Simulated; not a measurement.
**AuCH₃ (singlet): one geometry, many settings**

What do other methods and options give for AuCH₃ (singlet) at this geometry, and how long do they take?

Method: the settings change from run to run; program: unnamed code, Gaussian basis.

4 further runs of the same task are left out: 2 that didn't finish, 2 set aside as unsound or not needed.

## 1. The geometry

The geometry is a PBE0/def2-TZVP stationary point (not a proven minimum). No spin-orbit coupling is included. Elements past krypton take def2 core potentials.

5 atoms, charge 0, spin multiplicity 1.

Atoms are counted from 1 here; the program's logs count them from 0.

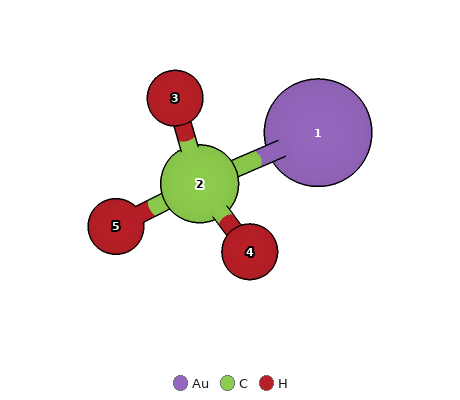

The geometry (gold purple, carbon green, hydrogen red); atoms are numbered from 1 in the order of the file.

## 2. CCSD on RHF/def2-SVP

in.yaml reads:

```yaml
crystal:
  periodic: [false, false, false]
  atoms:
    - {symbol: Au, position_ang: [-0.147297, 0.001108, 0.000896]}
    - {symbol: C, position_ang: [1.863603, -0.014016, -0.011337]}
    - {symbol: H, position_ang: [2.184590, -1.055140, -0.008145]}
    - {symbol: H, position_ang: [2.201766, 0.507292, 0.883573]}
    - {symbol: H, position_ang: [2.190755, 0.498381, -0.915440]}
basis:
  gaussian: {orbitals: def2-SVP}
magnetization: {spin_polarized: false}
correlation: {method: ccsd, electrons: all}
output: {forces: true}
```

Command:

```bash
> dft run in.yaml --threads 1 --pin off --events-out ev --progress --plain --max-ram 2393MiB
```

What it wrote, cut to the lines that bear on the results:

```text
Functional definition: HF
  name "HF"
  cite "Fock, Z. Phys. 61, 126 (1930) doi:10.1007/BF01340294"
  parent pbe
[...]
632 factors; integrals over basis functions are off by at most 1.2e-3 eV
[...]
mean field -4744.20001794 eV, -174.3461349249 hartree, gradient 1.1e-6 eV, S^2 0.000000; 0 other end points of the search recorded, 0 dependent functions left out
reference -4744.20001794 eV, -174.3461349249 hartree; 14, 14 occupied and 47, 47 virtual orbitals, 632 factors
second order -14.44213037 eV of doubles, -0.00000000 eV of singles
cycle   1  -13.45403199 eV  change    9.9e-1 eV  update   1.3e-1
[...]
cycle  12  -14.05473037 eV  change   -8.5e-6 eV  update   3.1e-6
[...]
Total energy: -4758.25474831 eV, -174.8626367395 hartree
Atom 0 at    -0.147297     0.001108     0.000896 Å, force    -0.101345     0.000763     0.000617 eV/Å
Atom 1 at     1.863603    -0.014016    -0.011337 Å, force    -0.261796     0.001948     0.001593 eV/Å
Atom 2 at     2.184590    -1.055140    -0.008145 Å, force     0.119081    -0.262839     0.000573 eV/Å
Atom 3 at     2.201766     0.507292     0.883573 Å, force     0.123418     0.131188     0.225465 eV/Å
Atom 4 at     2.190755     0.498381    -0.915440 Å, force     0.120641     0.128940    -0.228247 eV/Å
Dipole moment:    -0.079807     0.000600     0.000486 e Å
```

Run time: 17 s. Hardware: 1 thread of AMD EPYC, shared host.

From the report: correlation -14.0547 eV; T1 0.023; largest double amplitude 0.04.

## 3. MP2 on RHF/def2-SVP

Changes to in.yaml since step 2:

```diff
@@ -11,3 +11,3 @@
 magnetization: {spin_polarized: false}
-correlation: {method: ccsd, electrons: all}
+correlation: {method: mp2, electrons: valence}
 output: {forces: true}
```

Same command.

What it wrote, cut to the lines that bear on the results:

```text
Functional definition: HF
  name "HF"
  cite "Fock, Z. Phys. 61, 126 (1930) doi:10.1007/BF01340294"
  parent pbe
[...]
632 factors; integrals over basis functions are off by at most 1.2e-3 eV
[...]
mean field -4744.20001794 eV, -174.3461349249 hartree, gradient 1.1e-6 eV, S^2 0.000000; 0 other end points of the search recorded, 0 dependent functions left out
1 core orbitals not correlated: weight in the atoms' cores, before any rotation towards them, 1.000 or more for the frozen orbitals, at most 0.000 for the correlated occupied ones
reference -4744.20001794 eV, -174.3461349249 hartree; 13, 13 occupied and 47, 47 virtual orbitals, 632 factors
second order -14.35581467 eV of doubles, -0.00000000 eV of singles
[...]
Total energy: -4758.55583261 eV, -174.8737013835 hartree
Atom 0 at    -0.147297     0.001108     0.000896 Å, force     0.598167    -0.004498    -0.003639 eV/Å
Atom 1 at     1.863603    -0.014016    -0.011337 Å, force    -0.672465     0.005036     0.004091 eV/Å
Atom 2 at     2.184590    -1.055140    -0.008145 Å, force     0.022643    -0.283133     0.001264 eV/Å
Atom 3 at     2.201766     0.507292     0.883573 Å, force     0.027328     0.142511     0.244201 eV/Å
Atom 4 at     2.190755     0.498381    -0.915440 Å, force     0.024328     0.140083    -0.245917 eV/Å
Dipole moment:     0.052902    -0.000398    -0.000322 e Å
```

It took 3 s on 1 thread of AMD EPYC, shared host.

## 4. CISD/def2-mTZVP

Changes to in.yaml since step 3:

```diff
@@ -9,5 +9,6 @@
 basis:
-  gaussian: {orbitals: def2-SVP}
-magnetization: {spin_polarized: false}
-correlation: {method: mp2, electrons: valence}
+  gaussian: {orbitals: def2-mTZVP}
+correlation: {active_space: {ras: {orbitals: [9, 0, 50], electrons: 18, max_holes: 2, max_particles: 2}, fixed_orbitals: true}}
+accuracy: high
+scf: {lower_state_search: light}
 output: {forces: true}
```

Launched as before.

What it wrote, cut to the lines that bear on the results:

```text
Functional definition: HF
  name "HF"
  cite "Fock, Z. Phys. 61, 126 (1930) doi:10.1007/BF01340294"
  parent pbe
[...]
1365 factors; integrals over basis functions are off by at most 3.5e-9 eV
[...]
mean field -4745.25668778 eV, -174.3849668254 hartree, gradient 3.1e-8 eV, S^2 0.000000; 0 other end points of the search recorded, 0 dependent functions left out
reference -4745.25668778 eV, -174.3849668254 hartree; 14, 14 occupied and 50, 50 virtual orbitals, 1365 factors
state -4752.29995209 eV, -174.6438020148 hartree
[...]
Total energy: -4752.29995209 eV, -174.6438020148 hartree
Atom 0 at    -0.147297     0.001108     0.000896 Å, force    -0.376993     0.002836     0.002293 eV/Å
Atom 1 at     1.863603    -0.014016    -0.011337 Å, force     0.203849    -0.001552    -0.001240 eV/Å
Atom 2 at     2.184590    -1.055140    -0.008145 Å, force     0.059006     0.172379    -0.001215 eV/Å
Atom 3 at     2.201766     0.507292     0.883573 Å, force     0.056153    -0.087573    -0.149565 eV/Å
Atom 4 at     2.190755     0.498381    -0.915440 Å, force     0.057985    -0.086090     0.149727 eV/Å
Dipole moment:    -0.190441     0.001432     0.001159 e Å
```

Wall time 45 s (1 thread of AMD EPYC, shared host); peak memory 0.5 GiB.

From the report: 147,661 determinants.

## 5. The runs in one table

| level | correlated | functions | energy (eV) | time |
| --- | --- | --- | --- | --- |
| CCSD on RHF/def2-SVP | all | 61 | -4758.2547 | 17 s |
| MP2 on RHF/def2-SVP | valence | 61 | -4758.5558 | 3 s |
| CISD/def2-mTZVP | outside noble gas | 64 | -4752.3000 | 45 s |

## 6. Outcome

```
quantity                     value
    runs                         3
quickest  MP2 on RHF/def2-SVP, 3 s
 slowest     CISD/def2-mTZVP, 45 s
```

Total energies in different bases, with other cores or another treatment of relativity can't be set against each other. CISD/def2-mTZVP took 15 times as long as MP2 on RHF/def2-SVP; the jobs differ in more than the method.
